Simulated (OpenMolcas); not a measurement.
# Multiconfigurational calculation, with input and output: Cr³⁺

- system: Cr³⁺, among 6 point charges of −2 e at 1.7 Å, trigonal antiprism (D3d), axial distortion 1.18, whose field is part of the energies.
- method: state-averaged CASSCF, active space 3 electrons in the shell 3d, basis ANO-RCC-VDZP, DKH2 scalar Hamiltonian, spin-orbit coupling by RASSI with atomic mean-field integrals (OpenMolcas)

### Input file
```
&GATEWAY
Coord
1

Cr 0.0 0.0 0.0
Basis=ANO-RCC-VDZP
Group=XYZ
NoMove
AngMom=0.0 0.0 0.0
AMFI
XField
3 Angstrom 0
0.000000 1.535517 0.729511 -2.000000
1.329797 -0.767759 0.729511 -2.000000
1.329797 0.767759 -0.729511 -2.000000
&SEWARD
&RASSCF
FileOrb=start.orb
Symmetry=1
Spin=4
nActEl=3 0 0
Inactive=3 6
Ras2=5 0
CIRoot=10 10 1
SDav=10
CIMx=300
Iter=120 100
PrWF=0.3
OrbListing=Nothing
MaxOrb=0
>>> COPY $Project.JobIph JOB001
&RASSCF
FileOrb=start.orb
Symmetry=1
Spin=2
nActEl=3 0 0
Inactive=3 6
Ras2=5 0
CIRoot=40 40 1
SDav=40
CIMx=300
Iter=120 100
PrWF=0.3
OrbListing=Nothing
MaxOrb=0
>>> COPY $Project.JobIph JOB002
&RASSI
NrOfJobIphs=2 10 40
1 2 3 4 5 6 7 8 9 10
1 2 3 4 5 6 7 8 9 10 11 12 13 14 15 16 17 18 19 20 21 22 23 24 25 26 27
28 29 30 31 32 33 34 35 36 37 38 39 40
IphNames
JOB001
JOB002
EJob
SpinOrbit
DIPRint=1.0
SOCoupling=1000.0
Subsets=2
Property=9
'ANGMOM' 1 'ANGMOM' 2 'ANGMOM' 3 'MLTPL  1' 1 'MLTPL  1' 2 'MLTPL  1' 3
'AMFI' 1 'AMFI' 2 'AMFI' 3
SOProperty=3
'ANGMOM' 1 'ANGMOM' 2 'ANGMOM' 3
```

The file start.orb holds starting orbitals from an earlier step. A driver script formed the levels outside the program, from RASSI's spin-orbit matrix and the active-space energies, averaged over the components of each term or state.

Hardware: 1 thread of Arm Neoverse V1, 24 GiB of memory available, shared host.

Command:
```bash
OMP_NUM_THREADS=1 MOLCAS_MEM=1689 MOLCAS_PROJECT=a pymolcas a.inp > a.log  # once for each step of the input, in one work folder
```

### Output (extracts)
```
--- SEWARD ---
Basis set label: CR.ANO-RCC...5S4P2D1F.

      Electronic valence basis set:
      ------------------
      Associated Effective Charge  24.000000 au
      Associated Actual Charge     24.000000 au
      Nuclear Model: Point charge

      Shell  nPrim  nBasis  Cartesian Spherical Contaminant
         s      21       5        X
         p      15       4        X
         d      10       2                 X
         f       6       1                 X
                  Relativistic Douglas-Kroll-Hess integrals:
                    - DKH order of Hamiltonian: 2
                    - DKH order of Properties : 0
                  Atomic mean-field integrals
--- RASSCF ---
Wave function specifications:
      -----------------------------

      Number of closed shell electrons          18
      Number of electrons in active shells       3
      Max number of holes in RAS1 space          0
      Max nr of electrons in RAS3 space          0
      Number of inactive orbitals                9
      Number of active orbitals                  5
      Number of secondary orbitals              20
      Spin quantum number                      1.5
      State symmetry                             1
Orbital specifications:
      -----------------------

      Symmetry species                           1   2
                                                ag  au
      Frozen orbitals                            0   0
      Inactive orbitals                          3   6
      Active orbitals                            5   0
      RAS1 orbitals                              0   0
      RAS2 orbitals                              5   0
      RAS3 orbitals                              0   0
      Secondary orbitals                         7  13
      Deleted orbitals                           0   0
      Number of basis functions                 15  19
      Number of CSFs                            10
      Number of root(s) required                10
      Iter CI   SX   CI       RASSCF       Energy    max ROT     max BLB   max BLB  Level Ln srch  Step   QN
          iter iter root      energy       change     param      element    value   shift minimum  type update
 Nr of preliminary CI iterations:   1
      Total energies have been shifted. Add                -1000.00 au
        1   1    8    0   -58.74265544    0.00E+00  -1.87E-01*   5  11 2 -4.06E-01*  0.39   0.00    SX    NO
        2   1    9    0   -58.95891170   -2.16E-01* -1.05E-01*   6  12 2  1.66E-01*  0.61   0.00    SX    NO
        3   1    8    0   -58.97446209   -1.56E-02*  5.09E-02    6   9 1 -1.58E-02*  0.53   0.00    SX    NO
        4   1    7    0   -58.97677176   -2.31E-03* -3.34E-02    6   9 1 -9.71E-03*  0.53   0.00    SX    NO
        5   1    7    0   -58.97741464   -6.43E-04* -3.72E-02    6   9 1 -5.66E-03*  0.52   2.21    LS   YES
        6   1    8    0   -58.97768956   -2.75E-04*  1.43E-02    6  12 2 -1.38E-02*  0.51   1.09    QN   YES
        7   1    7    0   -58.97780819   -1.19E-04* -2.29E-03    6  12 2 -2.09E-03*  0.51   1.07    QN   YES
        8   1    6    0   -58.97781537   -7.17E-06* -4.76E-04    6  12 2 -4.08E-04*  0.51   1.33    QN   YES
        9   1    5    0   -58.97781592   -5.55E-07* -2.87E-05    6   9 2  4.21E-05   0.50   1.02    QN   YES
       10   1    5    0   -58.97781592   -2.10E-09  -1.33E-05    6   9 2  1.21E-05   0.50   1.38    QN   YES
      Convergence after 10 iterations
       11   1    5    0   -58.97781592   -2.12E-10  -1.33E-05    3   9 1 -4.61E-07   0.50   1.38    QN   YES
      Natural orbitals and occupation numbers for root  1
      sym 1:   0.999019   0.000981   1.000000   0.000981   0.999019
      Natural orbitals and occupation numbers for root  2
      sym 1:   0.500001   0.499999   1.000000   0.500001   0.499999
      Natural orbitals and occupation numbers for root  3
      sym 1:   0.565001   0.434999   1.000000   0.565001   0.434999
::    RASSCF root number  1 Total energy:  -1059.07033396
::    RASSCF root number  2 Total energy:  -1059.03282251
::    RASSCF root number  3 Total energy:  -1059.01240633
::    RASSCF root number  4 Total energy:  -1059.01240633
::    RASSCF root number  5 Total energy:  -1058.99552941
::    RASSCF root number  6 Total energy:  -1058.97997806
::    RASSCF root number  7 Total energy:  -1058.97997804
::    RASSCF root number  8 Total energy:  -1058.95003496
::    RASSCF root number  9 Total energy:  -1058.87233485
::    RASSCF root number 10 Total energy:  -1058.87233478
--- RASSCF ---
Wave function specifications:
      -----------------------------

      Number of closed shell electrons          18
      Number of electrons in active shells       3
      Max number of holes in RAS1 space          0
      Max nr of electrons in RAS3 space          0
      Number of inactive orbitals                9
      Number of active orbitals                  5
      Number of secondary orbitals              20
      Spin quantum number                      0.5
      State symmetry                             1
Orbital specifications:
      -----------------------

      Symmetry species                           1   2
                                                ag  au
      Frozen orbitals                            0   0
      Inactive orbitals                          3   6
      Active orbitals                            5   0
      RAS1 orbitals                              0   0
      RAS2 orbitals                              5   0
      RAS3 orbitals                              0   0
      Secondary orbitals                         7  13
      Deleted orbitals                           0   0
      Number of basis functions                 15  19
      Number of CSFs                            40
      Number of root(s) required                40
      Iter CI   SX   CI       RASSCF       Energy    max ROT     max BLB   max BLB  Level Ln srch  Step   QN
          iter iter root      energy       change     param      element    value   shift minimum  type update
 Nr of preliminary CI iterations:   1
      Total energies have been shifted. Add                -1000.00 au
        1   1    8    0   -58.86721264    0.00E+00   1.69E-02    8  15 1 -1.53E-02*  0.48   0.00    SX    NO
        2   1    8    0   -58.86839124   -1.18E-03* -2.43E-03    4  12 2 -1.48E-02*  0.45   0.00    SX    NO
        3   1    7    0   -58.86850611   -1.15E-04* -2.95E-03    1  12 2 -1.28E-03*  0.46   0.00    SX    NO
        4   1    7    0   -58.86851979   -1.37E-05* -9.55E-04    4  12 2 -1.58E-03*  0.45   0.00    SX    NO
        5   1    6    0   -58.86852194   -2.15E-06* -1.13E-03    6   9 1 -1.69E-04*  0.45   1.35    QN   YES
        6   1    6    0   -58.86852251   -5.67E-07* -1.80E-04    4  12 2  8.00E-05   0.45   1.09    QN   YES
        7   1    5    0   -58.86852253   -2.32E-08* -5.35E-05    4  12 2  3.30E-05   0.45   1.42    QN   YES
        8   1    4    0   -58.86852253   -3.09E-09  -1.74E-06    4   9 2 -3.08E-06   0.45   1.03    QN   YES
      Convergence after  8 iterations
        9   1    4    0   -58.86852253   -1.09E-11  -1.74E-06    4   9 2 -5.51E-07   0.45   1.03    QN   YES
      Natural orbitals and occupation numbers for root  1
      sym 1:   0.139193   0.042454   1.842731   0.019788   0.955834
      Natural orbitals and occupation numbers for root  2
      sym 1:   0.136211   0.014310   0.049035   1.840928   0.959515
      Natural orbitals and occupation numbers for root  3
      sym 1:   0.997902   0.008990   0.986217   0.008990   0.997902
::    RASSCF root number  1 Total energy:  -1059.00069791
::    RASSCF root number  2 Total energy:  -1059.00069789
::    RASSCF root number  3 Total energy:  -1058.99710373
::    RASSCF root number  4 Total energy:  -1058.97508365
::    RASSCF root number  5 Total energy:  -1058.97508365
::    RASSCF root number  6 Total energy:  -1058.97109699
::    RASSCF root number  7 Total energy:  -1058.97109698
::    RASSCF root number  8 Total energy:  -1058.95668991
::    RASSCF root number  9 Total energy:  -1058.94673003
::    RASSCF root number 10 Total energy:  -1058.94523168
::    RASSCF root number 11 Total energy:  -1058.94523164
::    RASSCF root number 12 Total energy:  -1058.93000513
::    RASSCF root number 13 Total energy:  -1058.92468996
::    RASSCF root number 14 Total energy:  -1058.92468446
::    RASSCF root number 15 Total energy:  -1058.92468446
::    RASSCF root number 16 Total energy:  -1058.91192875
::    RASSCF root number 17 Total energy:  -1058.90299343
::    RASSCF root number 18 Total energy:  -1058.90299339
::    RASSCF root number 19 Total energy:  -1058.89418698
::    RASSCF root number 20 Total energy:  -1058.89418695
::    RASSCF root number 21 Total energy:  -1058.88022361
::    RASSCF root number 22 Total energy:  -1058.87955078
::    RASSCF root number 23 Total energy:  -1058.87955076
::    RASSCF root number 24 Total energy:  -1058.87045055
::    RASSCF root number 25 Total energy:  -1058.87045054
::    RASSCF root number 26 Total energy:  -1058.85974052
::    RASSCF root number 27 Total energy:  -1058.83392417
::    RASSCF root number 28 Total energy:  -1058.81686210
::    RASSCF root number 29 Total energy:  -1058.81686210
::    RASSCF root number 30 Total energy:  -1058.80093531
--- RASSI ---
SPIN-FREE ENERGIES:
  (Shifted by EMIN (a.u.) =      -1059.0703339612)

 SF State       Relative EMIN(au)   Rel lowest level(eV)    D:o, cm**(-1)      L_eff

     1             0.0000000000        0.0000000000              0.0000         2.8
     2             0.0375114463        1.0207384545           8232.8109         2.9
     3             0.0579276294        1.5762910976          12713.6451         2.7
     4             0.0579276318        1.5762911636          12713.6456         2.7
    11             0.0696360527        1.8948935264          15283.3470         3.7
    12             0.0696360702        1.8948940036          15283.3508         3.7
    13             0.0732302281        1.9926960215          16072.1773         4.2
     5             0.0748045518        2.0355355514          16417.7014         2.4
     6             0.0903559044        2.4587094131          19830.8288         2.8
     7             0.0903559169        2.4587097549          19830.8316         2.8
    14             0.0952503104        2.5918929859          20905.0268         3.3
    15             0.0952503159        2.5918931373          20905.0280         3.3
    16             0.0992369724        2.7003755854          21779.9979         3.7
    17             0.0992369785        2.7003757530          21779.9993         3.7
    18             0.1136440493        3.0924121212          24941.9858         4.0
     8             0.1202990056        3.2735027069          26402.5799         2.0
    19             0.1236039309        3.3634343066          27127.9272         3.9
    20             0.1251022791        3.4042064358          27456.7766         3.4
    21             0.1251023177        3.4042074883          27456.7851         3.4
    22             0.1403288283        3.8185419483          30798.6179         4.2
    23             0.1456439972        3.9631750625          31965.1626         3.9
    24             0.1456494985        3.9633247600          31966.3700         3.8
    25             0.1456494995        3.9633247862          31966.3702         3.8
    26             0.1584052086        4.3104253147          34765.9248         4.3
    27             0.1673405321        4.5535678525          36727.0016         3.3
    28             0.1673405676        4.5535688185          36727.0094         3.3
    29             0.1761469859        4.7932036697          38659.7948         3.7
    30             0.1761470115        4.7932043659          38659.8004         3.7
    31             0.1901103549        5.1731662976          41724.4001         1.7
    32             0.1907831829        5.1914748784          41872.0687         3.4
    33             0.1907832030        5.1914754249          41872.0731         3.4
     9             0.1979991156        5.3878304116          43455.7829         1.5
    10             0.1979991823        5.3878322257          43455.7975         1.5
    34             0.1998834150        5.4391048100          43869.3388         4.4
    35             0.1998834181        5.4391048931          43869.3395         4.4
    36             0.2105934380        5.7305393833          46219.9172         2.4
    37             0.2364097901        6.4330381117          51885.9515         3.3
    38             0.2534718638        6.8973207888          55630.6439         4.4
    39             0.2534718644        6.8973208045          55630.6440         4.4
    40             0.2693986487        7.3307106844          59126.1691         3.3
Eigenvalues of complex Hamiltonian:
   -----------------------------------
  (Shifted by EMIN (a.u.) =      -1059.0703339612)

 SO State       Relative EMIN(au)   Rel lowest level(eV)    D:o, cm**(-1)     J-value

     1            -0.0001091243        0.0000000000              0.0000         2.2
     2            -0.0001091243        0.0000000000              0.0000         2.2
     3            -0.0000653418        0.0011913821              9.6091         2.5
     4            -0.0000653418        0.0011913821              9.6091         2.5
     5             0.0374541008        1.0221474265           8244.1750         1.6
     6             0.0374541008        1.0221474265           8244.1750         1.6
     7             0.0374627273        1.0223821648           8246.0683         2.0
     8             0.0374627273        1.0223821648           8246.0683         2.0
     9             0.0572344280        1.5603975508          12585.4550         2.8
    10             0.0572344280        1.5603975508          12585.4550         2.8
    11             0.0576059449        1.5705070406          12666.9935         3.0
    12             0.0576059449        1.5705070406          12666.9935         3.0
    13             0.0579989508        1.5812012745          12753.2484         3.0
    14             0.0579989508        1.5812012745          12753.2484         3.0
    15             0.0584321644        1.5929896166          12848.3277         2.7
    16             0.0584321644        1.5929896166          12848.3277         2.7
    17             0.0692065237        1.8861748703          15213.0263         3.4
    18             0.0692065237        1.8861748703          15213.0263         3.4
    19             0.0699070973        1.9052384478          15366.7844         3.3
    20             0.0699070973        1.9052384478          15366.7844         3.3
    21             0.0732395163        1.9959181883          16098.1658         3.9
    22             0.0732395163        1.9959181883          16098.1658         3.9
    23             0.0747682565        2.0375173296          16433.6855         2.0
    24             0.0747682565        2.0375173296          16433.6855         2.0
    25             0.0747708604        2.0375881847          16434.2570         2.3
    26             0.0747708604        2.0375881847          16434.2570         2.3
    27             0.0890800067        2.4269598913          19574.7516         2.5
    28             0.0890800067        2.4269598913          19574.7516         2.5
    29             0.0899116009        2.4495887242          19757.2655         2.8
    30             0.0899116009        2.4495887242          19757.2655         2.8
    31             0.0907513932        2.4724406349          19941.5786         2.8
    32             0.0907513932        2.4724406349          19941.5786         2.8
    33             0.0915881453        2.4952098207          20125.2244         2.5
    34             0.0915881453        2.4952098207          20125.2244         2.5
    35             0.0952209888        2.5940645267          20922.5414         3.0
    36             0.0952209888        2.5940645267          20922.5414         3.0
    37             0.0952868139        2.5958557198          20936.9884         2.8
    38             0.0952868139        2.5958557198          20936.9884         2.8
    39             0.0991720383        2.7015780617          21789.6966         3.6
    40             0.0991720383        2.7015780617          21789.6966         3.6
    41             0.0995607526        2.7121555169          21875.0095         3.4
Weights of the five most important spin-orbit-free states for each spin-orbit state.

 SO State  Total energy (au)           Spin-free states, spin, and weights
 -------------------------------------------------------------------------------------------------------
    1        -0.000109       1 1.5  0.9978    2 1.5  0.0016    4 1.5  0.0001    3 1.5  0.0001   11 0.5  0.0001
    2        -0.000109       1 1.5  0.9978    2 1.5  0.0016    4 1.5  0.0001    3 1.5  0.0001   11 0.5  0.0001
    3        -0.000065       1 1.5  0.9990    3 1.5  0.0003    4 1.5  0.0003    2 1.5  0.0002   23 0.5  0.0000
    4        -0.000065       1 1.5  0.9990    3 1.5  0.0003    4 1.5  0.0003    2 1.5  0.0002   23 0.5  0.0000
    5         0.037454       2 1.5  0.9958    1 1.5  0.0016    5 1.5  0.0014   12 0.5  0.0003   11 0.5  0.0003
    6         0.037454       2 1.5  0.9958    1 1.5  0.0016    5 1.5  0.0014   12 0.5  0.0003   11 0.5  0.0003
    7         0.037463       2 1.5  0.9987   13 0.5  0.0003    1 1.5  0.0002    5 1.5  0.0002    7 1.5  0.0001
    8         0.037463       2 1.5  0.9987   13 0.5  0.0003    1 1.5  0.0002    5 1.5  0.0002    7 1.5  0.0001
    9         0.057234       3 1.5  0.4988    4 1.5  0.4988    5 1.5  0.0013    1 1.5  0.0003   13 0.5  0.0002
   10         0.057234       3 1.5  0.4988    4 1.5  0.4988    5 1.5  0.0013    1 1.5  0.0003   13 0.5  0.0002
   11         0.057606       3 1.5  0.4979    4 1.5  0.4979    5 1.5  0.0014    7 1.5  0.0005    6 1.5  0.0005
   12         0.057606       3 1.5  0.4979    4 1.5  0.4979    5 1.5  0.0014    7 1.5  0.0005    6 1.5  0.0005
```

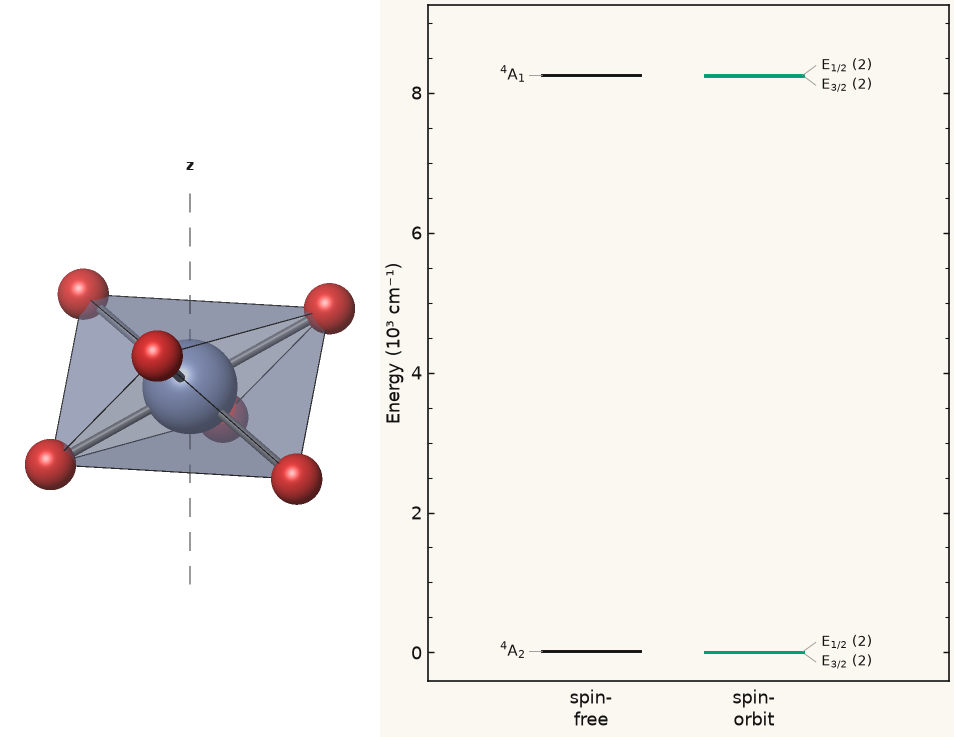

Cr³⁺ (3d³) among 6 point charges of −2 e at 1.7 Å, arranged as: trigonal antiprism (D3d), axial distortion 1.18, with its levels. Labels give the representation in O, Td, D4 or D3 as the site allows (double group for half-integer spin) where it could be assigned and, in brackets, the degeneracy; spin-free states, where drawn, share the zero of the spin-orbit levels. The ground level is E₃/₂, a Kramers doublet, 100 % from states of spin multiplicity 4. Its principal g values are 0.00, 0.00 and 5.67, easy-axis. The next level lies at 9.6 cm⁻¹ (E₁/₂). The lowest spin-free state is ⁴A₂; of the same spin there follows at 8,230 cm⁻¹ (⁴A₁) above it.

### Results in brief

| quantity | value |
| --- | --- |
| outcome | converged |
| energy of the lowest spin-free term | −1059.07033 hartree |
| energy of the lowest spin-orbit level | −1059.07044 hartree |
| largest spread among components of a term | 0.0 cm⁻¹ |
| wall time | 11 s |

### Notes

Without dynamic correlation the splittings between terms come out too large, often by 20 to 50 %. Limits: point charges lack covalency, field too small at true ligand charges.
